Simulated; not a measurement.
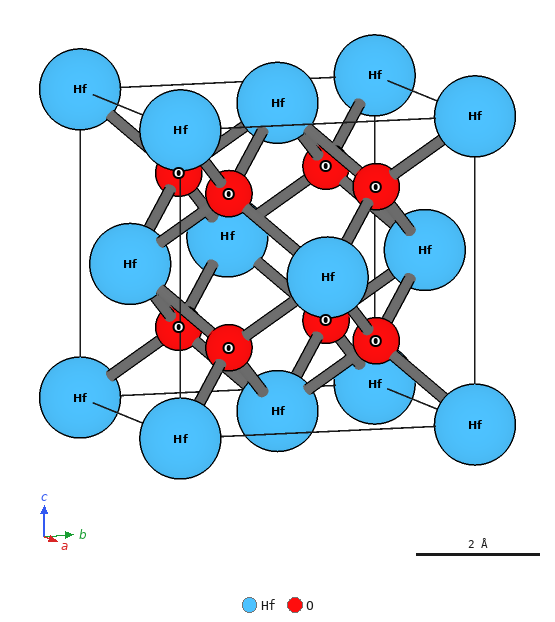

*The structure as given in the input (ball-and-stick view of the cell 4 times as large as that of the calculation, set on its symmetry axes, seen slightly off an axis).*

Near neighbours in the crystal (not all of them lie inside the picture): Hf has 8 O at 2.21 Å; O has 4 Hf at 2.21 Å.

## Geometry relaxation, with input and output: HfO$_{2}$ (part 1 of 2)

- system: HfO$_{2}$ (3 atoms in the cell)
- method: DFT PBE, scalar-relativistic, plane waves, PAW, no spin polarisation

The structure derives from an entry of the Crystallography Open Database. It belongs to a series of runs on one base structure; here: relaxed at 2 GPa.

### Output
```
Engine: dft, x86_64-unknown-linux-gnu
Pseudopotentials: kind: paw
Pseudopotential: Hf, paw, valence charge 26, recommended cutoff 420 eV (normal), Hf.paw
Pseudopotential: O, paw, valence charge 6, recommended cutoff 420 eV (normal), O.paw
Functional definition: PBE
  parameter kappa = 0.804
  parameter beta = 0.06672455060314922
  exchange = pbe_x(kappa = kappa, mu = beta*pi^2/3)
  correlation = pbe_c(beta = beta)
Crystal: 3 atoms, lattice volume = 33.116 Å³
Basis set: ecut = 420 eV, 645 PW (Γ), exchange–correlation on 50×50×50 points (8 copies of the dense FFT grid, shifted against one another)
Bands: 23, of which v1, the nominal top of the filled ones, is band 19 counted from 1 (18 counted from 0)
Symmetry: 48 space group operations
Space group: Fm-3m (ITA 225), of the structure as read, at distance tolerance 3.2e-5 Å
k-points: 29 of 512
Non-local potential: Hf, projectors of the file, l = 0: 3, l = 1: 2, l = 2: 2, l = 3: 3
Non-local potential: O, projectors of the file, l = 0: 2, l = 1: 2, l = 2: 1
PAW form: soft (Blöchl's): semilocal exchange-correlation on the pseudo side does not see the compensation charge
PAW one-centre angular grid: Hf, 590 points (default); XC on 64 Gauss nodes
PAW one-centre angular grid: O, 110 points (default); XC on 64 Gauss nodes
Initial density: superposition of atomic densities (neutral atoms: chi_scale 0, normalization atom), corrected by the library's trained network
Initial wavefunctions: pseudopotential atomic-orbital guess
Functional: x = pbe(κ = 0.804, μ = 0.2195149727645171), c = pbe(β = 0.06672455060314922)
SCF iter   1: F=—  HF=-16861.409001 eV  |F-HF|=—  |Δ(HF+E_count)|=         —  Δρ=2.42e-3  dr2=1.38e-3  ethr=1.77e-3  ⟨swp⟩=4.0  Hψ=2189  notcnv=0  defer=57
preconditioner: auto → none  [insulator: Δε(μ)=3.764 eV  Ē_g=18.198 eV  n_scr=14 (ndim 8)  ℏωp=38.7 eV  f_vac=0.064  ε∞_Penn≈5.5]
SCF iter   2: F=—  HF=-16861.409935 eV  |F-HF|=—  |Δ(HF+E_count)|=   9.34e-4  Δρ=1.82e-3  dr2=7.76e-4  ethr=3.64e-6  ⟨swp⟩=2.0  Hψ=1440  notcnv=0  defer=58
SCF iter   3: F=—  HF=-16861.409845 eV  |F-HF|=—  |Δ(HF+E_count)|=   8.98e-5  Δρ=6.87e-4  dr2=5.97e-5  ethr=2.04e-6  ⟨swp⟩=2.0  Hψ=1042  notcnv=0  defer=58
SCF iter   4: F=—  HF=-16861.410124 eV  |F-HF|=—  |Δ(HF+E_count)|=   2.79e-4  Δρ=1.08e-4  dr2=3.23e-6  ethr=1.57e-7  ⟨swp⟩=2.0  Hψ=1238  notcnv=0  defer=53
SCF iter   5: F=—  HF=-16861.410123 eV  |F-HF|=—  |Δ(HF+E_count)|=   6.10e-7  Δρ=5.41e-5  dr2=6.51e-7  ethr=8.49e-9  ⟨swp⟩=2.0  Hψ=1024  notcnv=0  defer=53
SCF iter   6: F=-16861.410123 eV  HF=-16861.410123 eV  |F-HF|=3.37e-8  |Δ(HF+E_count)|=   1.02e-7  Δρ=2.32e-5  dr2=9.43e-8  ethr=2.63e-10  ⟨swp⟩=6.3  Hψ=3482  notcnv=0
SCF 1 converged in 6 iterations: F = -16861.410123 eV  dr2 = 9.43e-8
  greatest PAW one-centre occupation: 0.999 electrons in one spin orbital (limit 2), on the Hf atom at site 0 (counted from 0), in its partial waves of l = 3
relax step   1: F+E_penalty+E_count = -16861.41012326 eV  Δ(F+E_penalty+E_count) = +0.000e0 eV  max|allowed force component| = 2.120e-18 eV/Å  Δτ_max = 0.0000 Å  P = -0.005 GPa  Ω = 33.116 Å³  (6 SCF iters, dr2 threshold 1.00e-7 eV, accepted)
Crystal: 3 atoms, lattice volume = 32.799 Å³
Initial density: handed on by an earlier stage of this run
Initial wavefunctions: those handed on with the density
iter 1 solved again at ethr=1.62e-6 eV; its pass at ethr=3.10e-3 eV (dr2=6.17e-4 eV) is discarded
SCF iter   1: F=—  HF=-16861.409446 eV  |F-HF|=—  |Δ(HF+E_count)|=         —  Δρ=1.32e-3  dr2=4.82e-4  ethr=1.62e-6  ⟨swp⟩=2.0  Hψ=3003  notcnv=0  defer=57
preconditioner: auto → none  [insulator: Δε(μ)=3.774 eV  Ē_g=18.255 eV  n_scr=14 (ndim 8)  ℏωp=38.9 eV  f_vac=0.067  ε∞_Penn≈5.5]
SCF iter   2: F=—  HF=-16861.409332 eV  |F-HF|=—  |Δ(HF+E_count)|=   1.14e-4  Δρ=5.11e-4  dr2=8.22e-5  ethr=1.27e-6  ⟨swp⟩=2.0  Hψ=1137  notcnv=0  defer=46
SCF iter   3: F=—  HF=-16861.409421 eV  |F-HF|=—  |Δ(HF+E_count)|=   8.90e-5  Δρ=3.03e-4  dr2=2.59e-5  ethr=2.16e-7  ⟨swp⟩=2.0  Hψ=1044  notcnv=0  defer=3
SCF iter   4: F=—  HF=-16861.409417 eV  |F-HF|=—  |Δ(HF+E_count)|=   3.34e-6  Δρ=6.97e-5  dr2=7.71e-7  ethr=6.83e-8  ⟨swp⟩=2.0  Hψ=1102  notcnv=0  defer=2
SCF iter   5: F=-16861.409418 eV  HF=-16861.409418 eV  |F-HF|=1.44e-7  |Δ(HF+E_count)|=   1.48e-7  Δρ=3.14e-5  dr2=1.52e-7  ethr=7.89e-10  ⟨swp⟩=6.6  Hψ=3313  notcnv=0
SCF 2 converged in 5 iterations: F = -16861.409418 eV  dr2 = 1.52e-7
relax step   2: F+E_penalty+E_count = -16861.40941778 eV  Δ(F+E_penalty+E_count) = +7.055e-4 eV  max|allowed force component| = 1.407e-17 eV/Å  Δτ_max = 0.0000 Å  P = +2.496 GPa  Ω = 32.799 Å³  energy of the carried Pulay correction = +1.740e-3 eV  (5 SCF iters, dr2 threshold 3.00e-7 eV, accepted)
Crystal: 3 atoms, lattice volume = 32.861 Å³
iter 1 solved again at ethr=6.43e-8 eV; its pass at ethr=3.10e-3 eV (dr2=2.44e-5 eV) is discarded
SCF iter   1: F=—  HF=-16861.409853 eV  |F-HF|=—  |Δ(HF+E_count)|=         —  Δρ=2.70e-4  dr2=1.89e-5  ethr=6.43e-8  ⟨swp⟩=2.0  Hψ=2957  notcnv=0
preconditioner: auto → none  [insulator: Δε(μ)=3.764 eV  Ē_g=18.239 eV  n_scr=14 (ndim 8)  ℏωp=38.9 eV  f_vac=0.071  ε∞_Penn≈5.5]
SCF iter   2: F=—  HF=-16861.409949 eV  |F-HF|=—  |Δ(HF+E_count)|=   9.63e-5  Δρ=9.72e-5  dr2=3.30e-6  ethr=4.98e-8  ⟨swp⟩=2.0  Hψ=1102  notcnv=0  defer=1
SCF iter   3: F=—  HF=-16861.409948 eV  |F-HF|=—  |Δ(HF+E_count)|=   7.35e-7  Δρ=5.85e-5  dr2=9.04e-7  ethr=8.67e-9  ⟨swp⟩=2.0  Hψ=1055  notcnv=0
SCF iter   4: F=-16861.409948 eV  HF=-16861.409948 eV  |F-HF|=1.44e-8  |Δ(HF+E_count)|=   1.96e-7  Δρ=1.06e-5  dr2=1.99e-8  ethr=7.89e-10  ⟨swp⟩=6.3  Hψ=3205  notcnv=0
SCF 3 converged in 4 iterations: F = -16861.409948 eV  dr2 = 1.99e-8
relax step   3: F+E_penalty+E_count = -16861.40994787 eV  Δ(F+E_penalty+E_count) = -5.301e-4 eV  max|allowed force component| = 1.388e-17 eV/Å  Δτ_max = 0.0000 Å  P = +1.993 GPa  Ω = 32.861 Å³  energy of the carried Pulay correction = +1.396e-3 eV  (4 SCF iters, dr2 threshold 3.00e-7 eV, accepted)
Initial wavefunctions: pseudopotential atomic-orbital guess (no wavefunctions were taken with the density)
iter 1 solved again at ethr=2.86e-8 eV; its pass at ethr=3.10e-3 eV (dr2=1.09e-5 eV) is discarded
SCF iter   1: F=—  HF=-16861.408838 eV  |F-HF|=—  |Δ(HF+E_count)|=         —  Δρ=5.73e-5  dr2=1.52e-7  ethr=2.86e-8  ⟨swp⟩=3.3  Hψ=4206  notcnv=0  defer=58
preconditioner: auto → none  [insulator: Δε(μ)=3.765 eV  Ē_g=18.241 eV  n_scr=14 (ndim 8)  ℏωp=38.9 eV  f_vac=0.071  ε∞_Penn≈5.5]
SCF iter   2: F=—  HF=-16861.408940 eV  |F-HF|=—  |Δ(HF+E_count)|=   1.02e-4  Δρ=2.94e-5  dr2=9.99e-8  ethr=3.99e-10  ⟨swp⟩=2.0  Hψ=1218  notcnv=0  defer=54
SCF iter   3: F=—  HF=-16861.408940 eV  |F-HF|=—  |Δ(HF+E_count)|=   5.01e-8  Δρ=1.64e-5  dr2=3.22e-8  ethr=2.63e-10  ⟨swp⟩=2.2  Hψ=1110  notcnv=0  defer=54
SCF iter   4: F=—  HF=-16861.408940 eV  |F-HF|=—  |Δ(HF+E_count)|=   1.04e-8  Δρ=1.92e-6  dr2=8.67e-10  ethr=8.48e-11  ⟨swp⟩=2.0  Hψ=1102  notcnv=0  defer=54
SCF iter   5: F=—  HF=-16861.408940 eV  |F-HF|=—  |Δ(HF+E_count)|=  2.80e-10  Δρ=7.41e-7  dr2=1.53e-10  ethr=2.28e-12  ⟨swp⟩=2.0  Hψ=1216  notcnv=0  defer=54
SCF iter   6: F=—  HF=-16861.408940 eV  |F-HF|=—  |Δ(HF+E_count)|=  3.27e-11  Δρ=2.75e-7  dr2=1.83e-11  ethr=1.00e-12  ⟨swp⟩=2.8  Hψ=1156  notcnv=0  defer=54
SCF iter   7: F=-16861.408940 eV  HF=-16861.408940 eV  |F-HF|=7.28e-12  |Δ(HF+E_count)|=  7.28e-12  Δρ=5.71e-8  dr2=4.00e-13  ethr=1.00e-12  ⟨swp⟩=8.2  Hψ=3552  notcnv=0
SCF 4 converged in 7 iterations: F = -16861.408940 eV  dr2 = 4.00e-13
relax step   4: F+E_penalty+E_count = -16861.40893959 eV  Δ(F+E_penalty+E_count) = +1.008e-3 eV  max|allowed force component| = 1.503e-17 eV/Å  Δτ_max = 0.0000 Å  P = +1.926 GPa  Ω = 32.861 Å³  stress off target by 7.43e-2 GPa  SCF on the basis re-selected at this cell (its energy is not comparable with the rows above)  (7 SCF iters)
basis re-selected at this cell: Δ(F+E_penalty+E_count) = +1.008e-3 eV, ΔP = -0.067 GPa vs the last step (what re-selecting the basis moved, of the pressure what is left beyond the Pulay correction that the steps carried, after the strain that the cell walked since its last selection, with what the two solves' SCF thresholds leave and, on support functions, any second-order correction that the steps lacked; it is no measure of the basis error at this ecutwfc). This SCF's stress stands 7.43e-2 GPa from its target on what of the cell is left free (relax.cell.stress_tol is 2.00e-2 GPa) and its largest allowed force component is 1.50e-17 eV/Å (relax.f_tol is 1.00e-3 eV/Å): not within both, so this SCF does not close the relaxation
Crystal: 3 atoms, lattice volume = 32.852 Å³
iter 1 solved again at ethr=1.33e-9 eV; its pass at ethr=3.10e-3 eV (dr2=5.06e-7 eV) is discarded
SCF iter   1: F=—  HF=-16861.408775 eV  |F-HF|=—  |Δ(HF+E_count)|=         —  Δρ=3.66e-5  dr2=3.91e-7  ethr=1.33e-9  ⟨swp⟩=2.0  Hψ=2963  notcnv=0
preconditioner: auto → none  [insulator: Δε(μ)=3.766 eV  Ē_g=18.242 eV  n_scr=14 (ndim 8)  ℏωp=38.9 eV  f_vac=0.069  ε∞_Penn≈5.5]
SCF iter   2: F=—  HF=-16861.408876 eV  |F-HF|=—  |Δ(HF+E_count)|=   1.01e-4  Δρ=1.13e-5  dr2=3.65e-8  ethr=1.03e-9  ⟨swp⟩=2.0  Hψ=1189  notcnv=0
SCF iter   3: F=-16861.408876 eV  HF=-16861.408876 eV  |F-HF|=6.01e-9  |Δ(HF+E_count)|=   1.68e-9  Δρ=6.60e-6  dr2=1.26e-8  ethr=3.64e-11  ⟨swp⟩=5.3  Hψ=3004  notcnv=0
SCF 5 converged in 3 iterations: F = -16861.408876 eV  dr2 = 1.26e-8
relax step   5: F+E_penalty+E_count = -16861.40887646 eV  Δ(F+E_penalty+E_count) = +6.313e-5 eV  max|allowed force component| = 1.503e-17 eV/Å  Δτ_max = 0.0000 Å  P = +1.998 GPa  Ω = 32.852 Å³  energy of the carried Pulay correction = +5.004e-5 eV  (3 SCF iters, dr2 threshold 1.38e-8 eV, accepted)
iter 1 solved again at ethr=3.00e-8 eV; its pass at ethr=3.10e-3 eV (dr2=1.14e-5 eV) is discarded
SCF iter   1: F=—  HF=-16861.408679 eV  |F-HF|=—  |Δ(HF+E_count)|=         —  Δρ=7.15e-6  dr2=6.75e-9  ethr=3.00e-8  ⟨swp⟩=3.3  Hψ=4208  notcnv=0  defer=58
SCF iter   2: F=—  HF=-16861.408775 eV  |F-HF|=—  |Δ(HF+E_count)|=   9.59e-5  Δρ=5.52e-6  dr2=7.67e-9  ethr=1.78e-11  ⟨swp⟩=3.1  Hψ=1630  notcnv=0  defer=54
SCF iter   3: F=—  HF=-16861.408775 eV  |F-HF|=—  |Δ(HF+E_count)|=  4.00e-11  Δρ=3.56e-6  dr2=1.77e-9  ethr=1.78e-11  ⟨swp⟩=2.0  Hψ=1101  notcnv=0  defer=54
SCF iter   4: F=—  HF=-16861.408775 eV  |F-HF|=—  |Δ(HF+E_count)|=  4.00e-11  Δρ=1.25e-6  dr2=1.45e-10  ethr=4.66e-12  ⟨swp⟩=2.0  Hψ=854  notcnv=0  defer=54
SCF iter   5: F=—  HF=-16861.408775 eV  |F-HF|=—  |Δ(HF+E_count)|=  1.27e-10  Δρ=1.86e-7  dr2=6.64e-12  ethr=1.00e-12  ⟨swp⟩=2.0  Hψ=818  notcnv=0  defer=54
SCF iter   6: F=-16861.408775 eV  HF=-16861.408775 eV  |F-HF|=0.00e0  |Δ(HF+E_count)|=  3.64e-12  Δρ=6.41e-8  dr2=6.32e-13  ethr=1.00e-12  ⟨swp⟩=8.3  Hψ=3575  notcnv=0
SCF 6 converged in 6 iterations: F = -16861.408775 eV  dr2 = 6.32e-13
relax step   6: F+E_penalty+E_count = -16861.40877459 eV  Δ(F+E_penalty+E_count) = +1.019e-4 eV  max|allowed force component| = 1.349e-17 eV/Å  Δτ_max = 0.0000 Å  P = +1.997 GPa  Ω = 32.852 Å³  stress off target by 3.01e-3 GPa  SCF on the basis re-selected at this cell (its energy is not comparable with the rows above)  (6 SCF iters)
```

Time and hardware: a run of the PBE cell relaxation behind this (3 atoms in its input) took 4.4 s of wall time on one thread of Intel Xeon 6975P-C (Granite Rapids), with a peak memory of 0.38 GiB. Command: `dft run input.yaml --threads 1 --pin off --max-ram 3072MiB --backend cpu --events-out ev --progress --plain --runs-dir out`. The host was shared with other jobs. The program was a development build.
